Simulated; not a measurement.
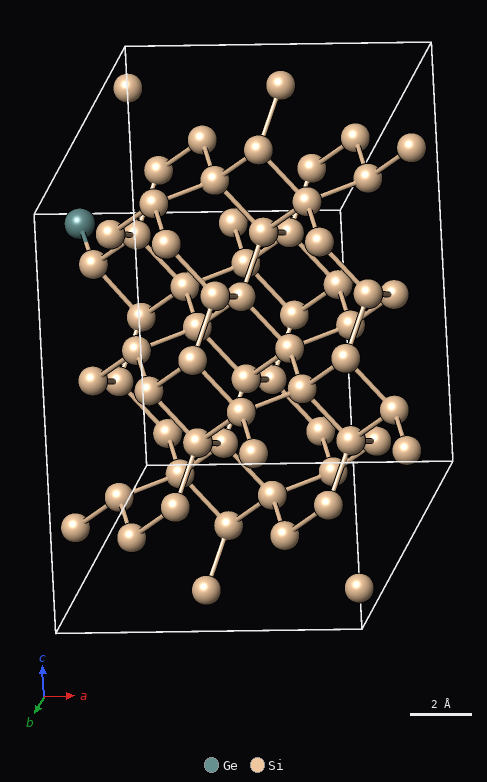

Figure 1. The input geometry (ball-and-stick view of the cell of the calculation, seen at an oblique angle). An atom can appear more than once, as a periodic image. Near neighbours in the periodic cell (some may lie outside the picture): Ge has 4 Si at 2.34 to 2.40 Å; Si has 4 Si at 2.32 to 2.40 Å; Si has 1 Ge at 2.34 to 2.40 Å and 3 Si at 2.32 to 2.40 Å.

## Geometry relaxation of GeSi63 (part 1 of 3)

- system: GeSi63 (defect cell, 64 atoms in the cell)
- method: DFT PBE, scalar-relativistic, plane waves, PAW, spin-polarised

The structure derives from a Materials Project entry.

The program's output:
```
settings of this run that can trade accuracy for cost: output.eigenvalues: false. Do not mix this run's numbers with those of runs without the same settings; the input reference describes each key
Engine: dft, aarch64-unknown-linux-gnu
Pseudopotentials: kind: paw
Pseudopotential: Ge, paw, valence charge 14, recommended cutoff 420 eV (normal), Ge.paw
Pseudopotential: Si, paw, valence charge 4, recommended cutoff 420 eV (normal), Si.paw
Functional definition: PBE
  parameter kappa = 0.804
  parameter beta = 0.06672455060314922
  exchange = pbe_x(kappa = kappa, mu = beta*pi^2/3)
  correlation = pbe_c(beta = beta)
Crystal: 64 atoms, lattice volume = 1360.567 Å³
Basis set: ecut = 420 eV, 26559 PW (Γ), exchange–correlation on 144×144×192 points (8 copies of the dense FFT grid, shifted against one another)
Bands: 199, of which v1, the nominal top of the filled ones, is band 133 counted from 1 (132 counted from 0)
Symmetry: 1 space group operations
Space group: P1 (ITA 1), of the structure as read, at distance tolerance 1.1e-4 Å
Magnetic group: BNS 1.1 (UNI 1), of the structure as read, at distance tolerance 1.1e-4 Å
k-points: 1
Non-local potential: Ge, projectors of the file, l = 0: 2, l = 1: 2, l = 2: 3, l = 3: 1
Non-local potential: Si, projectors of the file, l = 0: 2, l = 1: 2, l = 2: 2
PAW form: soft (Blöchl's): semilocal exchange-correlation on the pseudo side does not see the compensation charge
PAW one-centre angular grid: Ge, 590 points (default); XC on 64 Gauss nodes
PAW one-centre angular grid: Si, 110 points (default); XC on 64 Gauss nodes
Initial density: superposition of atomic densities (chi_scale 0.1, normalization cell)
Starting moments: Σ|m| = 2.5 μB on 5 of 64 sites
Initial wavefunctions: pseudopotential atomic-orbital guess
Functional: x = pbe(κ = 0.804, μ = 0.2195149727645171), c = pbe(β = 0.06672455060314922)
SCF iter   1: F=—  HF=-44349.384559 eV  |F-HF|=—  |Δ(HF+E_count)|=         —  Δρ=2.38e-2 (↑2.33e-2 ↓2.38e-2)  dr2=2.79e1  dr2_m=5.76e-1  M=0.000 μB ∫|m|=0.526 μB  β_m=0.30  ethr=3.10e-3  ⟨swp⟩=6.5  Hψ=1906  notcnv=0  defer=25
preconditioner: auto → Resta (q_TF=auto, 2.079 Å⁻¹)  ε∞=5.1  [insulator: Δε(μ)=1.482 eV  Ē_g=7.924 eV  σ=0.050 eV  W_gap=1.00  n_scr=204 (ndim 8)  ℏωp=16.1 eV  f_vac=0.000  D(μ)=0.00/eV (n_scr^D=0)  ε∞_Penn≈5.1]
spin=Collinear: Resta preconditioning applied to the charge; magnetization (m = ρ↑ − ρ↓) channel mixes plain (no charge-response kernel on spin).
SCF iter   2: F=—  HF=-44346.505519 eV  |F-HF|=—  |Δ(HF+E_count)|=    2.88e0  Δρ=1.77e-2 (↑1.73e-2 ↓1.77e-2)  dr2=1.59e1  dr2_m=2.89e-1  M=0.000 μB ∫|m|=0.412 μB  β_m=0.30  ethr=3.10e-3  ⟨swp⟩=1.0  Hψ=458  notcnv=0  defer=29
SCF iter   3: F=—  HF=-44342.676506 eV  |F-HF|=—  |Δ(HF+E_count)|=    3.83e0  Δρ=4.26e-3 (↑3.94e-3 ↓4.26e-3)  dr2=3.04e-1  dr2_m=1.43e-1  M=0.000 μB ∫|m|=0.323 μB  β_m=0.30  ethr=3.10e-3  ⟨swp⟩=2.0  Hψ=546  notcnv=0  defer=29
SCF iter   4: F=—  HF=-44342.739163 eV  |F-HF|=—  |Δ(HF+E_count)|=   6.27e-2  Δρ=2.99e-3 (↑2.87e-3 ↓2.99e-3)  dr2=1.77e-1  dr2_m=7.22e-2  M=0.000 μB ∫|m|=0.254 μB  β_m=0.30  ethr=1.14e-4  ⟨swp⟩=2.0  Hψ=462  notcnv=0  defer=120
SCF iter   5: F=—  HF=-44342.887224 eV  |F-HF|=—  |Δ(HF+E_count)|=   1.48e-1  Δρ=1.82e-3 (↑1.82e-3 ↓1.72e-3)  dr2=1.66e-2  dr2_m=3.65e-2  M=0.000 μB ∫|m|=0.198 μB  β_m=0.30  ethr=6.65e-5  ⟨swp⟩=2.0  Hψ=542  notcnv=0  defer=120
SCF iter   6: F=—  HF=-44342.900022 eV  |F-HF|=—  |Δ(HF+E_count)|=   1.28e-2  Δρ=1.26e-3 (↑1.23e-3 ↓1.26e-3)  dr2=4.47e-3  dr2_m=1.85e-2  M=0.000 μB ∫|m|=0.157 μB  β_m=0.30  ethr=6.23e-6  ⟨swp⟩=2.0  Hψ=544  notcnv=0  defer=120
SCF iter   7: F=—  HF=-44342.910529 eV  |F-HF|=—  |Δ(HF+E_count)|=   1.05e-2  Δρ=8.85e-4 (↑8.60e-4 ↓8.85e-4)  dr2=3.68e-4  dr2_m=9.43e-3  M=0.000 μB ∫|m|=0.125 μB  β_m=0.30  ethr=1.68e-6  ⟨swp⟩=2.0  Hψ=534  notcnv=0  defer=120
Mixer restart at iter 7: flushing history
spin-set hold released at iteration 7 (site moments contracting): the magnetisation degrees of freedom join the quasi-Newton model from the next iteration; the mixer history was flushed
SCF iter   8: F=—  HF=-44342.912983 eV  |F-HF|=—  |Δ(HF+E_count)|=   2.45e-3  Δρ=6.28e-4 (↑6.23e-4 ↓6.28e-4)  dr2=1.75e-4  dr2_m=4.84e-3  M=0.000 μB ∫|m|=0.100 μB  β_m=0.65  ethr=1.38e-7  ⟨swp⟩=2.0  Hψ=544  notcnv=0  defer=120
SCF iter   9: F=—  HF=-44342.916416 eV  |F-HF|=—  |Δ(HF+E_count)|=   3.43e-3  Δρ=4.93e-5 (↑4.93e-5 ↓4.69e-5)  dr2=1.51e-5  dr2_m=2.60e-5  M=0.000 μB ∫|m|=0.023 μB  β_m=0.68  ethr=6.57e-8  ⟨swp⟩=4.0  Hψ=753  notcnv=0  defer=120
SCF iter  10: F=—  HF=-44342.916489 eV  |F-HF|=—  |Δ(HF+E_count)|=   7.29e-5  Δρ=2.62e-5 (↑2.48e-5 ↓2.62e-5)  dr2=4.42e-6  dr2_m=7.46e-6  M=0.000 μB ∫|m|=0.013 μB  β_m=0.81  ethr=5.69e-9  ⟨swp⟩=3.0  Hψ=938  notcnv=0
SCF iter  11: F=—  HF=-44342.916516 eV  |F-HF|=—  |Δ(HF+E_count)|=   2.77e-5  Δρ=1.07e-5 (↑1.07e-5 ↓1.00e-5)  dr2=1.20e-6  dr2_m=1.20e-6  M=0.000 μB ∫|m|=0.005 μB  β_m=0.91  ethr=1.66e-9  ⟨swp⟩=3.0  Hψ=938  notcnv=0
SCF iter  12: F=-44342.916522 eV  HF=-44342.916522 eV  |F-HF|=4.13e-9  |Δ(HF+E_count)|=   5.71e-6  Δρ=2.27e-6 (↑2.04e-6 ↓2.27e-6)  dr2=3.18e-7  dr2_m=4.37e-8  M=0.000 μB ∫|m|=0.001 μB  ethr=4.50e-10  ⟨swp⟩=3.0  Hψ=927  notcnv=0
WARN: the starting moments were not kept: the SCF closed with an absolute magnetisation of 1.0e-3 μB, where they sum to 2.5 μB in size (5 sites). That is at most 0.1 of that sum. Measured as dr2_m measures the in/out step, that magnetisation stands 1.2e-8 eV from none, at or under the dr2_threshold of 6.3e-5 eV: it is no larger than a step whose dr2_m would equal this threshold. The system may hold no moment; this SCF shows only that its start led to no more than that. To try another start: raise the starting moments (crystal.atoms[].spin, magnetization.per_species, magnetization.initial_magnetization, or on a non-collinear deck that types none of these the spinor_matrix: blocks that start its atoms; where the total moment is fixed, keep their sum and leave initial_magnetization as it is; typed ones take the place of any that the run laid by itself, positive ones on a crystal's lanthanoids without a Hubbard term where scf.initial_density.shell_occupations: [] is typed) or, if the notice of its spin-set hold's release reads "site moments contracting" or "site moments show no strong build", lengthen the hold (scf.mixing.spin_hold: { on: { confirm: 4 } }). Each may lead to a state that holds a moment. A second SCF, from the converged charge density, with the starting moments and any scf.initial_density.shell_occupations laid on it anew, would have followed, and was not run: the deck does not ask for one (magnetization.retry_lost_moments is false, the default). To let it run, set magnetization.retry_lost_moments: true and run the deck again, where that key's refused combinations let it; where memory then withholds it, that run's warning says so.
SCF 1 converged in 12 iterations: F = -44342.916522 eV  dr2 = 3.18e-7
  greatest PAW one-centre occupation: 0.998 electrons in one spin orbital (limit 2), on the Ge atom at site 0 (counted from 0), in its partial waves of l = 2
relax step   1: F+E_penalty+E_count = -44342.91652196 eV  Δ(F+E_penalty+E_count) = +0.000e0 eV  max|allowed force component| = 8.734e-1 eV/Å  Δτ_max = 0.0000 Å  (12 SCF iters, dr2 threshold 6.25e-5 eV, accepted)
Initial density: handed on by an earlier stage of this run
Starting moments: Σ|m| = 2.5 μB on 5 of 64 sites; this step starts from the density that it was given
Initial wavefunctions: those handed on with the density
iter 1 solved again at ethr=6.74e-6 eV; its pass at ethr=3.10e-3 eV (dr2=1.79e-2 eV) is discarded
SCF iter   1: F=—  HF=-44343.025152 eV  |F-HF|=—  |Δ(HF+E_count)|=         —  Δρ=1.10e-3 (↑8.44e-4 ↓1.10e-3)  dr2=2.06e-2  dr2_m=6.98e-3  M=0.000 μB ∫|m|=0.026 μB  β_m=0.30  ethr=6.74e-6  ⟨swp⟩=2.0  Hψ=1180  notcnv=0  defer=120
preconditioner: auto → Resta (q_TF=auto, 2.079 Å⁻¹)  ε∞=5.3  [insulator: Δε(μ)=1.270 eV  Ē_g=7.771 eV  σ=0.050 eV  W_gap=1.00  n_scr=204 (ndim 8)  ℏωp=16.1 eV  f_vac=0.000  D(μ)=0.00/eV (n_scr^D=0)  ε∞_Penn≈5.3]
spin=Collinear: Resta preconditioning applied to the charge; magnetization (m = ρ↑ − ρ↓) channel mixes plain (no charge-response kernel on spin).
SCF iter   2: F=—  HF=-44343.026372 eV  |F-HF|=—  |Δ(HF+E_count)|=   1.22e-3  Δρ=7.73e-4 (↑6.02e-4 ↓7.73e-4)  dr2=8.45e-3  dr2_m=3.49e-3  M=0.000 μB ∫|m|=0.019 μB  β_m=0.61  ethr=6.74e-6  ⟨swp⟩=1.0  Hψ=278  notcnv=0  defer=120
SCF iter   3: F=—  HF=-44343.028419 eV  |F-HF|=—  |Δ(HF+E_count)|=   2.05e-3  Δρ=1.12e-4 (↑1.01e-4 ↓1.12e-4)  dr2=5.96e-4  dr2_m=3.41e-5  M=0.000 μB ∫|m|=0.005 μB  β_m=0.63  ethr=3.18e-6  ⟨swp⟩=2.5  Hψ=543  notcnv=0  defer=120
iter 4 did not close the SCF: its close was put off for a magnetic moment that had not settled (scf_convergence_deferred on its scf_iter line)
SCF iter   4: F=-44343.028419 eV  HF=-44343.028408 eV  |F-HF|=1.07e-5  |Δ(HF+E_count)|=   1.13e-5  Δρ=2.44e-5 (↑2.36e-5 ↓2.44e-5)  dr2=2.73e-5  dr2_m=1.79e-6  M=0.000 μB ∫|m|=0.002 μB  β_m=0.71  ethr=1.79e-8  ⟨swp⟩=2.0  Hψ=1204  notcnv=0
iter 5 did not close the SCF: its close was put off for a magnetic moment that had not settled (scf_convergence_deferred on its scf_iter line)
SCF iter   5: F=-44343.028422 eV  HF=-44343.028421 eV  |F-HF|=1.24e-6  |Δ(HF+E_count)|=   1.31e-5  Δρ=1.03e-5 (↑9.25e-6 ↓1.03e-5)  dr2=5.76e-6  dr2_m=4.14e-7  M=0.000 μB ∫|m|=0.001 μB  β_m=0.74  ethr=1.03e-8  ⟨swp⟩=1.0  Hψ=950  notcnv=0
SCF iter   6: F=-44343.028424 eV  HF=-44343.028424 eV  |F-HF|=8.00e-9  |Δ(HF+E_count)|=   3.39e-6  Δρ=2.88e-6 (↑2.88e-6 ↓2.86e-6)  dr2=1.08e-6  dr2_m=2.30e-9  M=0.000 μB ∫|m|=0.000 μB  ethr=2.17e-9  ⟨swp⟩=1.0  Hψ=950  notcnv=0
the starting moments were not kept: the SCF closed with an absolute magnetisation of 1.9e-4 μB, where they sum to 2.5 μB in size (5 sites). That is at most 0.1 of that sum. Measured as dr2_m measures the in/out step, that magnetisation stands 3.8e-10 eV from none, at or under the dr2_threshold of 4.8e-5 eV: it is no larger than a step whose dr2_m would equal this threshold.
SCF 2 converged in 6 iterations: F = -44343.028424 eV  dr2 = 1.08e-6
relax step   2: F+E_penalty+E_count = -44343.02842445 eV  Δ(F+E_penalty+E_count) = -1.119e-1 eV  max|allowed force component| = 2.009e-1 eV/Å  Δτ_max = 0.0608 Å  (6 SCF iters, dr2 threshold 4.77e-5 eV, accepted)
SCF iter   1: F=—  HF=-44343.035430 eV  |F-HF|=—  |Δ(HF+E_count)|=         —  Δρ=4.03e-4 (↑3.16e-4 ↓4.03e-4)  dr2=3.17e-3  dr2_m=8.21e-4  M=0.000 μB ∫|m|=0.007 μB  β_m=0.30  ethr=1.25e-5  ⟨swp⟩=2.0  Hψ=740  notcnv=0  defer=120
preconditioner: auto → Resta (q_TF=auto, 2.079 Å⁻¹)  ε∞=5.3  [insulator: Δε(μ)=1.271 eV  Ē_g=7.772 eV  σ=0.050 eV  W_gap=1.00  n_scr=204 (ndim 8)  ℏωp=16.1 eV  f_vac=0.000  D(μ)=0.00/eV (n_scr^D=0)  ε∞_Penn≈5.3]
spin=Collinear: Resta preconditioning applied to the charge; magnetization (m = ρ↑ − ρ↓) channel mixes plain (no charge-response kernel on spin).
SCF iter   2: F=—  HF=-44343.035507 eV  |F-HF|=—  |Δ(HF+E_count)|=   7.63e-5  Δρ=2.85e-4 (↑2.28e-4 ↓2.85e-4)  dr2=1.50e-3  dr2_m=4.09e-4  M=0.000 μB ∫|m|=0.006 μB  β_m=0.65  ethr=1.19e-6  ⟨swp⟩=1.0  Hψ=458  notcnv=0  defer=120
SCF iter   3: F=—  HF=-44343.036069 eV  |F-HF|=—  |Δ(HF+E_count)|=   5.63e-4  Δρ=2.03e-5 (↑2.03e-5 ↓1.91e-5)  dr2=1.70e-5  dr2_m=4.33e-7  M=0.000 μB ∫|m|=0.001 μB  β_m=0.75  ethr=5.65e-7  ⟨swp⟩=2.0  Hψ=484  notcnv=0  defer=120
iter 4 did not close the SCF: its close was put off for a magnetic moment that had not settled (scf_convergence_deferred on its scf_iter line)
SCF iter   4: F=-44343.036073 eV  HF=-44343.036073 eV  |F-HF|=9.56e-8  |Δ(HF+E_count)|=   4.05e-6  Δρ=5.05e-6 (↑5.03e-6 ↓5.05e-6)  dr2=1.59e-6  dr2_m=2.61e-8  M=0.000 μB ∫|m|=0.000 μB  β_m=0.81  ethr=9.48e-10  ⟨swp⟩=4.0  Hψ=1086  notcnv=0
SCF iter   5: F=-44343.036074 eV  HF=-44343.036074 eV  |F-HF|=7.59e-8  |Δ(HF+E_count)|=   5.22e-7  Δρ=1.70e-6 (↑1.65e-6 ↓1.70e-6)  dr2=1.82e-7  dr2_m=3.53e-9  M=0.000 μB ∫|m|=0.000 μB  ethr=5.96e-10  ⟨swp⟩=1.0  Hψ=950  notcnv=0
the starting moments were not kept: the SCF closed with an absolute magnetisation of 1.6e-4 μB, where they sum to 2.5 μB in size (5 sites). That is at most 0.1 of that sum. Measured as dr2_m measures the in/out step, that magnetisation stands 3.4e-10 eV from none, at or under the dr2_threshold of 2.5e-6 eV: it is no larger than a step whose dr2_m would equal this threshold.
SCF 3 converged in 5 iterations: F = -44343.036074 eV  dr2 = 1.82e-7
relax step   3: F+E_penalty+E_count = -44343.03607387 eV  Δ(F+E_penalty+E_count) = -7.649e-3 eV  max|allowed force component| = 1.339e-2 eV/Å  Δτ_max = 0.0130 Å  (5 SCF iters, dr2 threshold 2.52e-6 eV, accepted)
iter 1 solved again at ethr=6.87e-11 eV; its pass at ethr=3.10e-3 eV (dr2=1.83e-7 eV) is discarded
SCF iter   1: F=—  HF=-44343.036074 eV  |F-HF|=—  |Δ(HF+E_count)|=         —  Δρ=1.70e-6 (↑1.64e-6 ↓1.70e-6)  dr2=1.83e-7  dr2_m=3.59e-9  M=0.000 μB ∫|m|=0.000 μB  β_m=0.30  ethr=6.87e-11  ⟨swp⟩=1.0  Hψ=932  notcnv=0  defer=120
spin=Collinear: Resta preconditioning applied to the charge; magnetization (m = ρ↑ − ρ↓) channel mixes plain (no charge-response kernel on spin).
iter 2 did not close the SCF: its close was put off for a magnetic moment that had not settled (scf_convergence_deferred on its scf_iter line)
SCF iter   2: F=-44343.036074 eV  HF=-44343.036074 eV  |F-HF|=5.42e-8  |Δ(HF+E_count)|=   1.92e-8  Δρ=1.12e-6 (↑1.07e-6 ↓1.12e-6)  dr2=8.65e-8  dr2_m=1.97e-9  M=0.000 μB ∫|m|=0.000 μB  β_m=0.44  ethr=3.76e-11  ⟨swp⟩=2.0  Hψ=949  notcnv=0
iter 3 did not close the SCF: its close was put off for a magnetic moment that had not settled (scf_convergence_deferred on its scf_iter line)
SCF iter   3: F=-44343.036074 eV  HF=-44343.036074 eV  |F-HF|=3.03e-8  |Δ(HF+E_count)|=   5.15e-8  Δρ=5.94e-7 (↑5.66e-7 ↓5.94e-7)  dr2=2.81e-8  dr2_m=4.24e-10  M=0.000 μB ∫|m|=0.000 μB  β_m=0.72  ethr=3.25e-11  ⟨swp⟩=1.0  Hψ=950  notcnv=0
SCF iter   4: F=-44343.036074 eV  HF=-44343.036074 eV  |F-HF|=3.06e-10  |Δ(HF+E_count)|=   3.70e-8  Δρ=8.34e-8 (↑8.31e-8 ↓8.34e-8)  dr2=9.07e-10  dr2_m=1.48e-11  M=0.000 μB ∫|m|=0.000 μB  ethr=1.06e-11  ⟨swp⟩=1.0  Hψ=940  notcnv=0
the starting moments were not kept: the SCF closed with an absolute magnetisation of 3.6e-6 μB, where they sum to 2.5 μB in size (5 sites). That is at most 0.1 of that sum. Measured as dr2_m measures the in/out step, that magnetisation stands 8.8e-14 eV from none, at or under the dr2_threshold of 1.0e-7 eV: it is no larger than a step whose dr2_m would equal this threshold.
SCF 4 converged in 4 iterations: F = -44343.036074 eV  dr2 = 9.07e-10
relax step   4: F+E_penalty+E_count = -44343.03607402 eV  Δ(F+E_penalty+E_count) = -1.465e-7 eV  max|allowed force component| = 1.337e-2 eV/Å  Δτ_max = 0.0000 Å  (4 SCF iters, accepted)
```

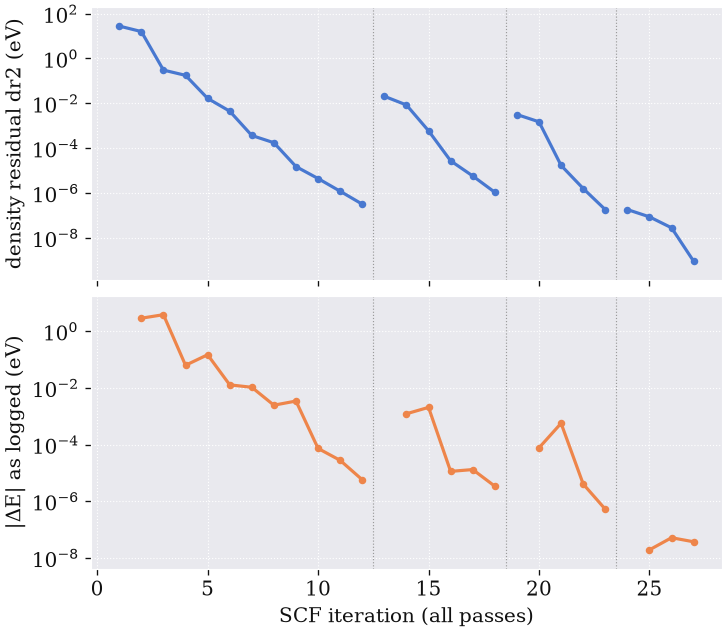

Figure 2. Convergence of the self-consistent field: density residual dr2 and size of the energy change against the SCF iteration. The dotted lines part the SCF passes of the relaxation: geometry steps, rejected trials and re-solves on a re-selected basis. The passes take 12, 6, 5 and 4 iterations.

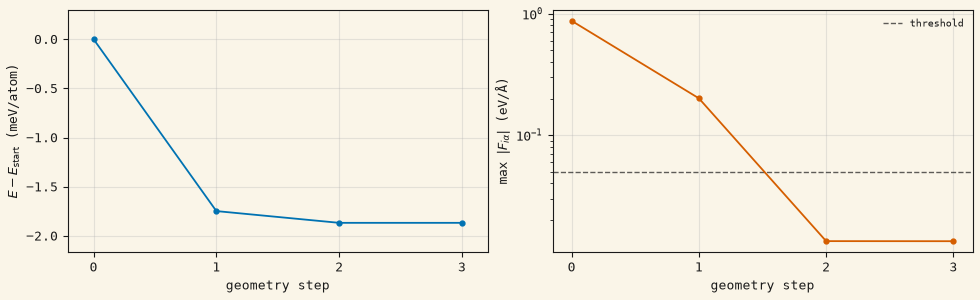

Figure 3. Progress of the relaxation, step by step (the first geometry is step 0 here and step 1 in the log).

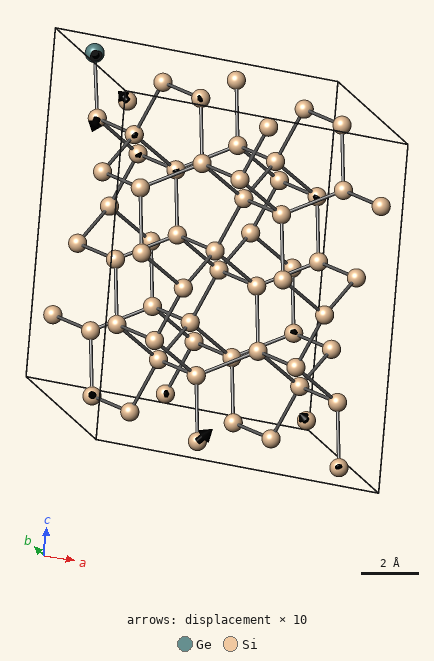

Figure 4. The starting structure with the displacements as black arrows, magnified 10 times (ball-and-stick view of the cell of the calculation, seen slightly off an axis). Si21 moves most: 0.072 Å. Largest moves by element: Si 0.072 Å, Ge 0.049 Å. The cell doesn't change. Among the contacts that change: Ge1–Si55 2.338 → 2.424 Å, Ge1–Si21 2.338 → 2.399 Å, Si9–Si21 2.362 → 2.324 Å, Si28–Si49 2.344 → 2.372 Å. Among the angles that change: Ge1–Si21–Si43 116.2° → 112.7°, Si21–Ge1–Si55 116.0° → 113.7°, Si13–Si28–Si34 112.5° → 114.5°. After 3 geometry steps the energy has fallen by 1.9 meV per atom. Largest force component: 0.87 eV/Å at the start, 0.013 eV/Å at the end. (Atoms are counted from 1 in the order of the input.)

```
SCF converged after 4 iterations
Magnetization: 0.0000 μB (133.0000 up, 133.0000 down)
Absolute magnetization: 0.0000 μB (∫|ρ↑−ρ↓|, with the PAW one-centre terms)
Spin contamination: 0.0000 ħ² per cell (⟨S²⟩ above its minimum at these occupations)
```

Time and hardware: the run behind this (64 atoms in its input) took 77 s of wall time on 4 threads of Arm Neoverse N1, with a peak memory of 1.8 GiB. Command: `dft run input.yaml --threads 4 --pin off --max-ram 10240MiB --backend cpu --events-out ev --progress --plain --runs-dir out`. The host was shared with other jobs. The program was a development build.
